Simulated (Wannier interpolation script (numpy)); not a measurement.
# Spin Hall conductivity of Re

Rhenium (Re) (space group P6₃/mmc, No. 194); a = 2.761 Å and c = 4.458 Å. The sum runs over 78 × 78 × 39 k-points of a Wannier model, built from a PBE run with spin–orbit coupling in Quantum ESPRESSO on 6 × 6 × 3 points, with Fermi occupations at 300 K. σ^z_xy is the flow along x of spin along z, driven by a field along y. Values are in (ħ/e) S/cm and double in the other common unit, ħ/2e. Here x lies along a and z along c.

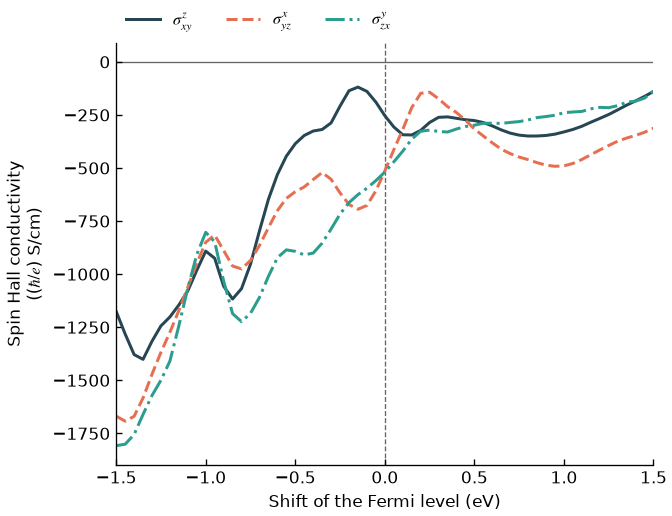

The component σ^z_xy of the neutral crystal, at zero shift, is −254 (ħ/e) S/cm. It is sensitive to the filling: within 0.1 eV to either side it ranges from −343 to −139 (ħ/e) S/cm. σ^z_xy keeps its sign over the range shown. σ^z_xy lies farthest from zero at −1.35 eV, with −1400 (ħ/e) S/cm. Other potentials or Wannier functions can move such values by a tenth or more. Small kinks in the curve can come from the finite mesh. The other components shown are σ^x_yz = −513 and σ^y_zx = −519 (ħ/e) S/cm at the Fermi level, so the response depends on how spin and current lie to the crystal axes. Across the transition series the intrinsic value tends to be negative up to about half filling of the d shell and positive beyond. Re, with 7 valence electrons, lies close to the change of sign. Moving along the axis means filling or emptying the same bands, so it only hints at what an alloy would do. Only the intrinsic part is computed, which comes from the bands of the perfect crystal; scattering at impurities adds to it in experiment.

Measured cost of this study's runs, whether or not they are used above (PBE, spin-orbit, Re, 2 atoms, cutoff 829.9 eV), on shared hosts:

| program | run | k-mesh | hardware | wall time |
| --- | --- | --- | --- | --- |
| Quantum ESPRESSO's pw.x | SCF | 9×9×5 | 4 MPI ranks of Intel Xeon Platinum 8488C (Sapphire Rapids) | 19 s |
| Quantum ESPRESSO's pw.x | states at fixed density | 6×6×3 | 4 MPI ranks of Intel Xeon Platinum 8488C (Sapphire Rapids) | 74 s |
| Wannier interpolation script | sums over meshes up to 78×78×39 | 6×6×3 | 4 threads of Intel Xeon Platinum 8488C (Sapphire Rapids) | 29 s |

Each time is that of one step. Some steps read the files of earlier runs, which need not all be listed here.
